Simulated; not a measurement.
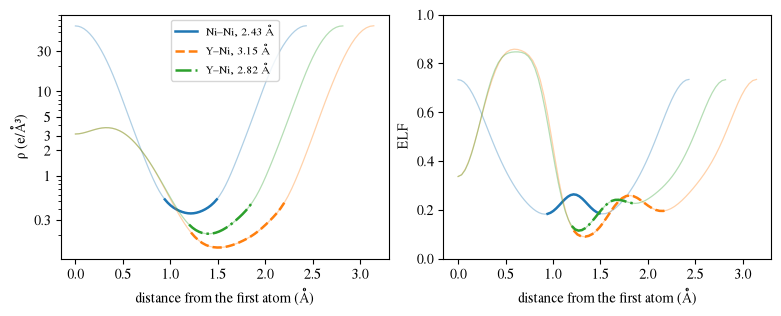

Figure. YNi$_{5}$. Valence pseudo-density and electron localisation function along straight lines between neighbouring atoms. Thin, pale parts lie inside the atomic spheres.

Space group P6/mmm; computed pressure about −8 GPa in this cell; computed without spin polarisation.

Computed with an electronic-structure code, DFT PBEsol, scalar-relativistic, plane waves, PAW.

The density is the valence pseudo-density of a PAW calculation; it isn't the true density close to the nuclei.

Compare the contacts.

Ni–Ni (2.43 Å): ρ at the midpoint is about 0.36 e/Å³; the ELF is about 0.25 at the midpoint (no shared electron pair shows on this line).
Y–Ni (3.15 Å): ρ at the midpoint is about 0.14 e/Å³; the ELF is about 0.15 at the midpoint; no shared electron pair shows on this line.
Y–Ni (2.82 Å): ρ at the midpoint is about 0.21 e/Å³; the ELF is about 0.15 at the midpoint: no shared electron pair shows on this line.

Run time: the PBEsol single point behind this (6 atoms in its input) took 46 s on one thread of Arm Neoverse V1, with a peak memory of 0.63 GiB. The host was shared, and the program was a development build.
